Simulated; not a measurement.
## RbCOF3 (P2_1/c): the host for defect calculations

Before any defect goes in: RbCOF3 (P2_1/c) at rest, and how it screens a charge.

Calculated with an electronic-structure code; plane-wave PAW DFT, PBEsol; relaxation of the host's cell and atoms; PAW set soft_1, in the first sound run; inputs show where later runs differ.

## (1) Starting point

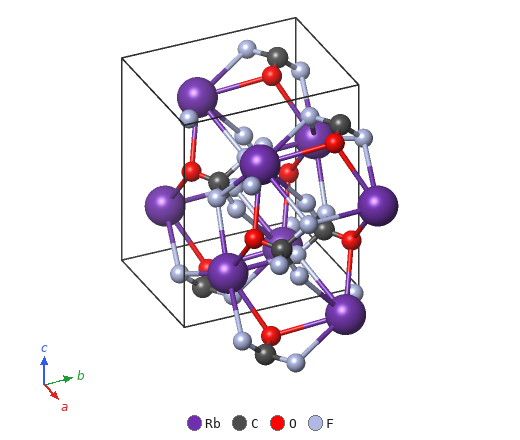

The starting structure, seen from a free direction (rubidium purple, carbon dark grey, oxygen red, fluorine light blue). 2×1×1 cells are drawn. Bonds to atoms that aren't drawn are left out.

## (2) Host cell relaxation

Cell and atoms are relaxed together, until forces and stress fall under their thresholds.

cell/input.yaml reads:

```yaml
crystal:
  lattice:
    - [5.743424, 0.0, 0.0]
    - [0.0, 7.437861, 0.0]
    - [-0.026432, 0.0, 9.012977]
  atoms:
    - { symbol: Rb, position: [0.743437, 0.657431, 0.178875] }
    - { symbol: Rb, position: [0.256563, 0.342569, 0.821125] }
    - { symbol: Rb, position: [0.256563, 0.157431, 0.321125] }
    - { symbol: Rb, position: [0.743437, 0.842569, 0.678875] }
    - { symbol: C, position: [0.727459, 0.203444, 0.066699] }
    - { symbol: C, position: [0.272541, 0.796556, 0.933301] }
    - { symbol: C, position: [0.272541, 0.703444, 0.433301] }
    - { symbol: C, position: [0.727459, 0.296556, 0.566699] }
    - { symbol: O, position: [0.554074, 0.298121, 0.081513] }
    - { symbol: O, position: [0.445926, 0.701879, 0.918487] }
    - { symbol: O, position: [0.445926, 0.798121, 0.418487] }
    - { symbol: O, position: [0.554074, 0.201879, 0.581513] }
    - { symbol: F, position: [0.758542, 0.059372, 0.172223] }
    - { symbol: F, position: [0.241458, 0.940628, 0.827777] }
    - { symbol: F, position: [0.241458, 0.559372, 0.327777] }
    - { symbol: F, position: [0.758542, 0.440628, 0.672223] }
    - { symbol: F, position: [0.952612, 0.296404, 0.081643] }
    - { symbol: F, position: [0.047388, 0.703596, 0.918357] }
    - { symbol: F, position: [0.047388, 0.796404, 0.418357] }
    - { symbol: F, position: [0.952612, 0.203596, 0.581643] }
    - { symbol: F, position: [0.758255, 0.386267, 0.428126] }
    - { symbol: F, position: [0.241745, 0.613733, 0.571874] }
    - { symbol: F, position: [0.241745, 0.886267, 0.071874] }
    - { symbol: F, position: [0.758255, 0.113733, 0.928126] }
basis:
  ecutwfc: 420
  xc_grid: 2
hamiltonian:
  xc: pbesol
  pseudopotentials: { kind: paw, paw: { folder: soft_1 }, xc_functional: pbe }
kpoints:
  mp_grid: { grid: [5, 4, 3] }
scf:
  occupations: { method: fixed }
  max_iter: 100
relax:
  f_tol: 0.005
  max_steps: 60
  cell: {}
output:
  forces: true
  stress: true
checkpoint:
  write: "../cell.run"
  compress: false
  write_wavefunctions: false
  write_every: 100000
```

The run is started by

```
$ dft run input.yaml --threads 4 --pin off --max-ram 15073MiB --backend cpu --events-out ev --progress --plain --runs-dir out
```

Numbers of over 12 decimals in the logs are rounded to 6 here.

Output:

```text
[... repeated set-up lines and file paths are left out, and long positions are rounded to six places ...]
Engine: dft, x86_64-unknown-linux-gnu
Pseudopotentials: kind: paw
Pseudopotential: Rb, paw, valence charge 9, recommended cutoff 420 eV (normal), soft_1/Rb.paw
Pseudopotential: C, paw, valence charge 4, recommended cutoff 420 eV (normal), soft_1/C.paw
Pseudopotential: O, paw, valence charge 6, recommended cutoff 420 eV (normal), soft_1/O.paw
Pseudopotential: F, paw, valence charge 7, recommended cutoff 420 eV (normal), soft_1/F.paw
Functional definition: PBEsol
  exchange = pbesol_x
  correlation = pbesol_c
Crystal: 24 atoms, lattice volume = 385.023 Å³
Basis set: ecut = 420 eV, 7553 PW (Γ), exchange–correlation on 80×100×128 points (8 copies of the dense FFT grid, shifted against one another)
Bands: 104, of which v1, the nominal top of the filled ones, is band 80 counted from 1 (79 counted from 0)
Symmetry: 4 space group operations
Space group: P21/c (ITA 14), of the structure as read, at distance tolerance 7.3e-5 Å
k-points: 24 of 60
Non-local potential: Rb, projectors of the file, l = 0: 3, l = 1: 2, l = 2: 2
Non-local potential: C, projectors of the file, l = 0: 2, l = 1: 2, l = 2: 1
Non-local potential: O, projectors of the file, l = 0: 2, l = 1: 2, l = 2: 1
Non-local potential: F, projectors of the file, l = 0: 2, l = 1: 2, l = 2: 1
PAW form: soft (Blöchl's): semilocal exchange-correlation on the pseudo side does not see the compensation charge
PAW frozen core: Rb, regenerated for the run's functional, and the local potential with it (the file was generated under x = pbe(κ = 0.804, μ = 0.219515), c = pbe(β = 0.066725))
PAW frozen core: C, regenerated for the run's functional, and the local potential with it (the file was generated under x = pbe(κ = 0.804, μ = 0.219515), c = pbe(β = 0.066725))
PAW frozen core: O, regenerated for the run's functional, and the local potential with it (the file was generated under x = pbe(κ = 0.804, μ = 0.219515), c = pbe(β = 0.066725))
PAW frozen core: F, regenerated for the run's functional, and the local potential with it (the file was generated under x = pbe(κ = 0.804, μ = 0.219515), c = pbe(β = 0.066725))
PAW one-centre angular grid: Rb, 110 points (default); XC on 64 Gauss nodes
PAW one-centre angular grid: C, 110 points (default); XC on 64 Gauss nodes
PAW one-centre angular grid: O, 110 points (default); XC on 64 Gauss nodes
PAW one-centre angular grid: F, 110 points (default); XC on 64 Gauss nodes
Initial density: superposition of atomic densities (chi_scale 0.1, normalization cell, long waves kept (reshape's long-wave potential 0.06 eV rms))
Initial wavefunctions: pseudopotential atomic-orbital guess
Functional: x = pbesol(κ = 0.804, μ = 0.123457), c = pbesol(β = 0.046)
SCF iter   1: F=—  HF=-25737.652044 eV  |F-HF|=—  |Δ(HF+E_count)|=         —  Δρ=1.33e-1  dr2=8.16e1  ethr=3.10e-3  ⟨swp⟩=5.0  Hψ=8588  notcnv=0  defer=506
preconditioner: auto → Resta (q_TF=auto, 2.357 Å⁻¹)  ε∞=3.2  [insulator: Δε(μ)=3.872 eV  Ē_g=15.183 eV  n_scr=82 (ndim 8)  ℏωp=22.7 eV  f_vac=0.062  ε∞_Penn≈3.2]
SCF iter   2: F=—  HF=-25713.998676 eV  |F-HF|=—  |Δ(HF+E_count)|=    2.37e1  Δρ=5.62e-2  dr2=1.11e1  ethr=3.10e-3  ⟨swp⟩=5.0  Hψ=6191  notcnv=0  defer=516
SCF iter   3: F=—  HF=-25710.552802 eV  |F-HF|=—  |Δ(HF+E_count)|=    3.45e0  Δρ=2.19e-2  dr2=3.37e0  ethr=3.10e-3  ⟨swp⟩=4.3  Hψ=4367  notcnv=0  defer=396
automatic band count: iteration 3 solves 99 bands in place of 104: the levels show a gap, and the empty bands left out lie too high to hold charge; the band table lists the bands solved (type scf.n_extra_bands for more)
SCF iter   4: F=—  HF=-25709.071428 eV  |F-HF|=—  |Δ(HF+E_count)|=    1.48e0  Δρ=7.05e-3  dr2=2.45e-1  ethr=2.11e-3  ⟨swp⟩=5.6  Hψ=4908  notcnv=0  defer=397
SCF iter   5: F=—  HF=-25709.046336 eV  |F-HF|=—  |Δ(HF+E_count)|=   2.51e-2  Δρ=3.74e-3  dr2=4.28e-2  ethr=1.53e-4  ⟨swp⟩=4.8  Hψ=4215  notcnv=0  defer=408
SCF iter   6: F=—  HF=-25709.047769 eV  |F-HF|=—  |Δ(HF+E_count)|=   1.43e-3  Δρ=1.56e-3  dr2=6.94e-3  ethr=2.67e-5  ⟨swp⟩=3.0  Hψ=3822  notcnv=0  defer=408
SCF iter   7: F=—  HF=-25709.048947 eV  |F-HF|=—  |Δ(HF+E_count)|=   1.18e-3  Δρ=2.68e-4  dr2=3.06e-4  ethr=4.34e-6  ⟨swp⟩=2.8  Hψ=3671  notcnv=0  defer=408
SCF iter   8: F=—  HF=-25709.049584 eV  |F-HF|=—  |Δ(HF+E_count)|=   6.37e-4  Δρ=1.74e-4  dr2=7.29e-5  ethr=1.92e-7  ⟨swp⟩=2.0  Hψ=4026  notcnv=0  defer=408
SCF iter   9: F=—  HF=-25709.049308 eV  |F-HF|=—  |Δ(HF+E_count)|=   2.77e-4  Δρ=4.39e-5  dr2=5.63e-6  ethr=4.56e-8  ⟨swp⟩=2.0  Hψ=4062  notcnv=0  defer=408
SCF iter  10: F=—  HF=-25709.049317 eV  |F-HF|=—  |Δ(HF+E_count)|=   9.53e-6  Δρ=9.69e-6  dr2=3.93e-7  ethr=3.52e-9  ⟨swp⟩=2.0  Hψ=3497  notcnv=0  defer=408
SCF iter  11: F=-25709.049318 eV  HF=-25709.049318 eV  |F-HF|=2.57e-8  |Δ(HF+E_count)|=   7.72e-7  Δρ=3.85e-6  dr2=4.01e-8  ethr=6.25e-11  ⟨swp⟩=5.0  Hψ=9294  notcnv=0
SCF 1 converged in 11 iterations: F = -25709.049318 eV  dr2 = 4.01e-8
  greatest PAW one-centre occupation: 0.973 electrons in one spin orbital (limit 2), on the Rb atom at site 3 (counted from 0), in its partial waves of l = 0
relax step   1: F+E_penalty+E_count = -25709.04931801 eV  Δ(F+E_penalty+E_count) = +0.000e0 eV  max|allowed force component| = 5.887e-1 eV/Å  Δτ_max = 0.0000 Å  P = -2.094 GPa  Ω = 385.023 Å³  (11 SCF iters, dr2 threshold 1.00e-7 eV, accepted)
[... the SCF cycles and remarks between the steps are left out from here to the last step ...]
relax step   2: F+E_penalty+E_count = -25709.15101061 eV  Δ(F+E_penalty+E_count) = -1.017e-1 eV  max|allowed force component| = 6.447e-1 eV/Å  Δτ_max = 0.1214 Å  P = -0.702 GPa  Ω = 377.025 Å³  energy of the carried Pulay correction = +1.747e-2 eV  (8 SCF iters, dr2 threshold 2.40e-6 eV, accepted)
relax step   3: F+E_penalty+E_count = -25709.18751324 eV  Δ(F+E_penalty+E_count) = -3.650e-2 eV  max|allowed force component| = 3.186e-1 eV/Å  Δτ_max = 0.0308 Å  P = +0.324 GPa  Ω = 379.519 Å³  energy of the carried Pulay correction = +1.199e-2 eV  (7 SCF iters, dr2 threshold 2.40e-6 eV, accepted)
relax step   4: F+E_penalty+E_count = -25709.19082183 eV  Δ(F+E_penalty+E_count) = -3.309e-3 eV  max|allowed force component| = 2.046e-1 eV/Å  Δτ_max = 0.0159 Å  P = +0.153 GPa  Ω = 380.130 Å³  energy of the carried Pulay correction = +1.065e-2 eV  (6 SCF iters, dr2 threshold 2.40e-6 eV, accepted)
[...]
relax step   9: F+E_penalty+E_count = -25709.19414058 eV  Δ(F+E_penalty+E_count) = -1.276e-5 eV  max|allowed force component| = 1.746e-3 eV/Å  Δτ_max = 0.0051 Å  P = +0.001 GPa  Ω = 380.195 Å³  energy of the carried Pulay correction = +1.051e-2 eV  (7 SCF iters, dr2 threshold 2.37e-9 eV, accepted)
relax step  10: F+E_penalty+E_count = -25709.18511834 eV  Δ(F+E_penalty+E_count) = +9.022e-3 eV  max|allowed force component| = 1.773e-3 eV/Å  Δτ_max = 0.0000 Å  P = -0.048 GPa  Ω = 380.195 Å³  stress off target by 8.97e-2 GPa  SCF on the basis re-selected at this cell (its energy is not comparable with the rows above)  (6 SCF iters)
relax step  11: F+E_penalty+E_count = -25709.18906220 eV  Δ(F+E_penalty+E_count) = -3.944e-3 eV  max|allowed force component| = 6.911e-3 eV/Å  Δτ_max = 0.0198 Å  P = +0.010 GPa  Ω = 378.474 Å³  energy of the carried Pulay correction = +3.741e-3 eV  (8 SCF iters, dr2 threshold 2.01e-8 eV, accepted)
relax step  12: F+E_penalty+E_count = -25709.18805091 eV  Δ(F+E_penalty+E_count) = +1.011e-3 eV  max|allowed force component| = 7.392e-3 eV/Å  Δτ_max = 0.0106 Å  P = +0.013 GPa  Ω = 378.996 Å³  energy of the carried Pulay correction = +2.617e-3 eV  (8 SCF iters, dr2 threshold 2.99e-9 eV, accepted)
relax step  13: F+E_penalty+E_count = -25709.18749564 eV  Δ(F+E_penalty+E_count) = +5.553e-4 eV  max|allowed force component| = 5.502e-3 eV/Å  Δτ_max = 0.0030 Å  P = -0.012 GPa  Ω = 379.255 Å³  energy of the carried Pulay correction = +2.059e-3 eV  (7 SCF iters, dr2 threshold 3.42e-9 eV, accepted)
relax step  14: F+E_penalty+E_count = -25709.18788952 eV  Δ(F+E_penalty+E_count) = -3.939e-4 eV  max|allowed force component| = 1.059e-3 eV/Å  Δτ_max = 0.0014 Å  P = +0.000 GPa  Ω = 379.077 Å³  energy of the carried Pulay correction = +2.441e-3 eV  (7 SCF iters, dr2 threshold 1.89e-9 eV, accepted)
iter 1 solved again at ethr=3.69e-8 eV; its pass at ethr=3.10e-3 eV (dr2=5.91e-5 eV) is discarded
SCF iter   1: F=—  HF=-25709.186050 eV  |F-HF|=—  |Δ(HF+E_count)|=         —  Δρ=2.38e-5  dr2=2.43e-7  ethr=3.69e-8  ⟨swp⟩=3.9  Hψ=16326  notcnv=0  defer=528
SCF iter   2: F=—  HF=-25709.185785 eV  |F-HF|=—  |Δ(HF+E_count)|=   2.65e-4  Δρ=1.15e-5  dr2=5.79e-8  ethr=1.52e-10  ⟨swp⟩=3.0  Hψ=4964  notcnv=0  defer=525
SCF iter   3: F=—  HF=-25709.185789 eV  |F-HF|=—  |Δ(HF+E_count)|=   3.55e-6  Δρ=3.11e-6  dr2=1.12e-8  ethr=3.62e-11  ⟨swp⟩=2.0  Hψ=3609  notcnv=0  defer=525
SCF iter   4: F=—  HF=-25709.185789 eV  |F-HF|=—  |Δ(HF+E_count)|=   1.23e-7  Δρ=5.87e-7  dr2=5.21e-10  ethr=6.97e-12  ⟨swp⟩=2.0  Hψ=3916  notcnv=0  defer=525
SCF iter   5: F=-25709.185789 eV  HF=-25709.185789 eV  |F-HF|=8.37e-11  |Δ(HF+E_count)|=   3.18e-9  Δρ=1.47e-7  dr2=1.90e-11  ethr=1.00e-12  ⟨swp⟩=4.6  Hψ=8551  notcnv=0
SCF 15 converged in 5 iterations: F = -25709.185789 eV  dr2 = 1.90e-11
relax step  15: F+E_penalty+E_count = -25709.18578902 eV  Δ(F+E_penalty+E_count) = +2.101e-3 eV  max|allowed force component| = 1.000e-3 eV/Å  Δτ_max = 0.0000 Å  P = -0.007 GPa  Ω = 379.077 Å³  stress off target by 1.41e-2 GPa  SCF on the basis re-selected at this cell (its energy is not comparable with the rows above)  (5 SCF iters)
basis re-selected at this cell: Δ(F+E_penalty+E_count) = +2.101e-3 eV, ΔP = -0.007 GPa vs the last step (what re-selecting the basis moved, of the pressure what is left beyond the Pulay correction that the steps carried, after the strain that the cell walked [...]
SCF converged after 5 iterations
Free energy (F): -25709.185789 eV
Harris-Foulkes:  -25709.185789 eV  (|F-HF|=8.37e-11)
Internal energy: -25709.185789 eV  (E = F + TS)
E sigma→0 (E₀):  -25709.185789 eV
Fermi energy:    0.934459 eV
--- Per-component energies (eV) ---
  E_band       = -1263.110177
  E_kinetic    = 4110.284067
  E_local      = -13906.481754  (includes V_loc(G=0)·N_el)
  E_nonlocal   = 2107.974695
  E_hartree    = 4968.561048
  E_xc         = -1863.500239
  E_vxc        = -2272.614134  (∫ρ·V_xc dr)
  E_paw        = -13681.504701  (= ΣΔE_a)
  E_vpaw       = -1239.406555  (= ΣTr[D̂ρ^β])
  E_aug_tail   = 0.011568  (compensation charges beyond the density's cutoff)
  E_ewald      = -7445.760024
  E_core_change = 1.229551  (= ΣΔE_core)
  E_smearing   = -0.000000  (= −TS)
  E_closure    = 0.000000  (closes the sum)
  Σ components = -25709.185789   (vs F -25709.185789, Δ=0.00e0)
--- Forces (eV/Å), atoms counted from 1 ---
  atom   1  Rb     0.00019530     0.00013308    -0.00003021
  atom   2  Rb    -0.00019530    -0.00013308     0.00003021
  atom   3  Rb    -0.00019530     0.00013308     0.00003021
  atom   4  Rb     0.00019530    -0.00013308    -0.00003021
  atom   5  C      0.00022143     0.00029818    -0.00025708
  atom   6  C     -0.00022143    -0.00029818     0.00025708
  atom   7  C     -0.00022143     0.00029818     0.00025708
  atom   8  C      0.00022143    -0.00029818    -0.00025708
  atom   9  O      0.00012864    -0.00100007     0.00007914
  atom  10  O     -0.00012864     0.00100007    -0.00007914
  atom  11  O     -0.00012864    -0.00100007    -0.00007914
  atom  12  O      0.00012864     0.00100007     0.00007914
  atom  13  F     -0.00030548     0.00055646     0.00035356
  atom  14  F      0.00030548    -0.00055646    -0.00035356
  atom  15  F      0.00030548     0.00055646    -0.00035356
  atom  16  F     -0.00030548    -0.00055646     0.00035356
  atom  17  F      0.00020913    -0.00010961     0.00013332
  atom  18  F     -0.00020913     0.00010961    -0.00013332
  atom  19  F     -0.00020913    -0.00010961    -0.00013332
  atom  20  F      0.00020913     0.00010961     0.00013332
  atom  21  F     -0.00035955    -0.00013714    -0.00041729
  atom  22  F      0.00035955     0.00013714     0.00041729
  atom  23  F      0.00035955    -0.00013714     0.00041729
  atom  24  F     -0.00035955     0.00013714    -0.00041729
  max |Σ_I F_I| component: 1.36e-19 eV/Å
--- Stress (GPa, compression-positive) ---
       -0.004452      -0.000000      -0.008327
       -0.000000      -0.008555       0.000000
       -0.008326       0.000000      -0.006890
  P = ⅓ Tr σ = -0.0066 GPa (-0.066 kbar)
--- Relaxed structure (13 steps of the walk, 13 accepted, 2 SCFs on fresh bases) ---
  F+E_penalty+E_count = -25709.18578902 eV   max|allowed force component| = 1.000e-3 eV/Å   (the final SCF, on the basis selected at the relaxed cell)
  cell:  # Å, volume = 379.0769 Å³
    - [5.713527, -1.2690051925941715e-17, -0.057151]
    - [-1.6433897672875383e-17, 7.408269, -1.0305708155653544e-17]
    - [-0.115980, -1.2429746911420955e-17, 8.956998]
  atoms:
    - { symbol: Rb, position: [0.722813, 0.657486, 0.174184] }
    - { symbol: Rb, position: [0.277187, 0.342514, 0.825816] }
    - { symbol: Rb, position: [0.277187, 0.157486, 0.325816] }
    - { symbol: Rb, position: [0.722813, 0.842514, 0.674184] }
    - { symbol: C, position: [0.738559, 0.202977, 0.074877] }
    - { symbol: C, position: [0.261441, 0.797023, 0.925123] }
    - { symbol: C, position: [0.261441, 0.702977, 0.425123] }
    - { symbol: C, position: [0.738559, 0.297023, 0.574877] }
    - { symbol: O, position: [0.562302, 0.295698, 0.090818] }
    - { symbol: O, position: [0.437698, 0.704302, 0.909182] }
    - { symbol: O, position: [0.437698, 0.795698, 0.409182] }
    - { symbol: O, position: [0.562302, 0.204302, 0.590818] }
    - { symbol: F, position: [0.778218, 0.064198, 0.181901] }
    - { symbol: F, position: [0.221782, 0.935802, 0.818099] }
    - { symbol: F, position: [0.221782, 0.564198, 0.318099] }
    - { symbol: F, position: [0.778218, 0.435802, 0.681901] }
    - { symbol: F, position: [0.957639, 0.299024, 0.084514] }
    - { symbol: F, position: [0.042361, 0.700976, 0.915486] }
    - { symbol: F, position: [0.042361, 0.799024, 0.415486] }
    - { symbol: F, position: [0.957639, 0.200976, 0.584514] }
    - { symbol: F, position: [0.758912, 0.388937, 0.438867] }
    - { symbol: F, position: [0.241088, 0.611063, 0.561133] }
    - { symbol: F, position: [0.241088, 0.888937, 0.061133] }
    - { symbol: F, position: [0.758912, 0.111063, 0.938867] }
```

Elapsed: 2.3 min, on 4 threads of Intel Xeon Platinum 8488C (Sapphire Rapids), shared host; peak memory 1.5 GiB.

Step by step:

```
step  energy less that of the first step (eV)  largest force component (eV/Å)  pressure (GPa)  volume (Å³)
   1                                   0.0000                          0.5887           -2.09       385.02
   2                                  -0.1017                          0.6447           -0.70       377.03
   3                                  -0.1382                          0.3186            0.32       379.52
   4                                  -0.1415                          0.2046            0.15       380.13
   5                                  -0.1443                          0.0282           -0.01       380.05
   6                                  -0.1439                          0.0193           -0.02       380.37
   7                                  -0.1443                          0.0112           -0.02       380.39
   8                                  -0.1448                          0.0062            0.00       380.19
   9                                  -0.1448                          0.0017            0.00       380.19
  10                                  -0.1358                          0.0018           -0.05       380.19
  11                                  -0.1397                          0.0069            0.01       378.47
  12                                  -0.1387                          0.0074            0.01       379.00
  13                                  -0.1382                          0.0055           -0.01       379.25
  14                                  -0.1386                          0.0011            0.00       379.08
 15*                                  -0.1365                          0.0010           -0.01       379.08
```

Relaxation steps marked * repeat the geometry before them on a plane-wave basis chosen anew for their cell, so energy and pressure can jump there. The log counts 2 steps on a newly chosen plane-wave basis, not all of them marked here; energy and pressure can jump at such steps.

Forces are held to the 4 operations that the run works with; a distortion that breaks them can't arise in this run.

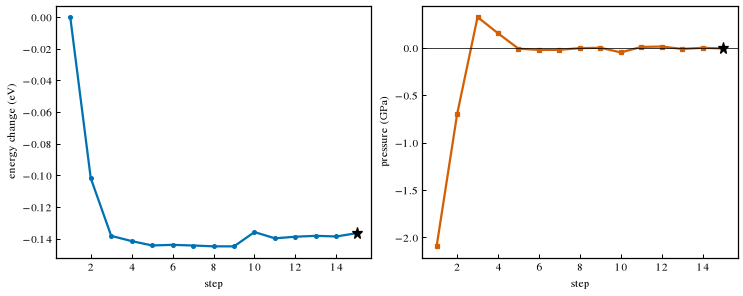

Energy and pressure along the relaxation. Stars mark steps on a basis chosen anew.

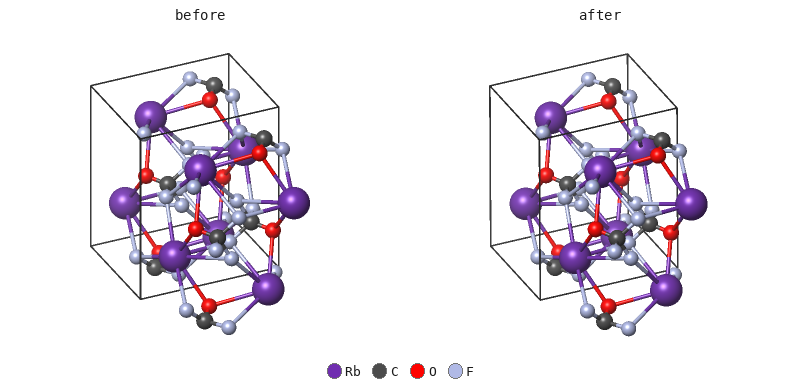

The structure before and after the relaxation, drawn at the same scale.

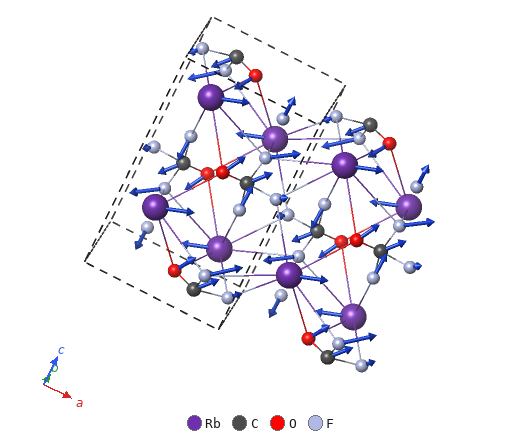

Displacements in the relaxation, exaggerated, measured against the changing cell; the longest in the cell stands for 0.14 Å. Bonds to atoms that aren't drawn are left out. 2×1×1 cells are drawn.

```
     cell as run  before  after  change
           a (Å)   5.743  5.714  -0.5 %
           b (Å)   7.438  7.408  -0.4 %
           c (Å)   9.013  8.958  -0.6 %
           β (°)   90.17  91.31  +1.3 %
volume (Å³/atom)   16.04  15.79  -1.5 %
```

The atoms that moved most (Å, as changes of fractional coordinates times the final cell):

```
atom      dx      dy      dz  length
 F15  -0.111   0.036  -0.086   0.145
 F16   0.111  -0.036   0.086   0.145
 F13   0.111   0.036   0.086   0.145
 F14  -0.111  -0.036  -0.086   0.145
 Rb2   0.117   0.000   0.041   0.124
 Rb3   0.117   0.000   0.041   0.124
 Rb1  -0.117   0.000  -0.041   0.124
 Rb4  -0.117   0.000  -0.041   0.124
```

Numbers from this step:

```
pressure : -0.006632 GPa
```

The relaxation ends with a largest force component of 0.001 eV/Å and a pressure of -0.01 GPa.

[end of part 1 of 4]

[Logs are printed without paths, hosts, clocks, repeated set-up lines and the standing remarks that a program may print on its own settings, such as how far it seeks lower states.]

[Hosts, paths, dates, database ids (printed as entryN), source tags and the programs' standing remarks are cut or masked in the printed files.]

[Runs of the host that timed out are not shown.]

[For some hosts the program warned that the k-mesh of the response run may be too coarse for force constants and the static dielectric constant; such warnings are not always shown.]
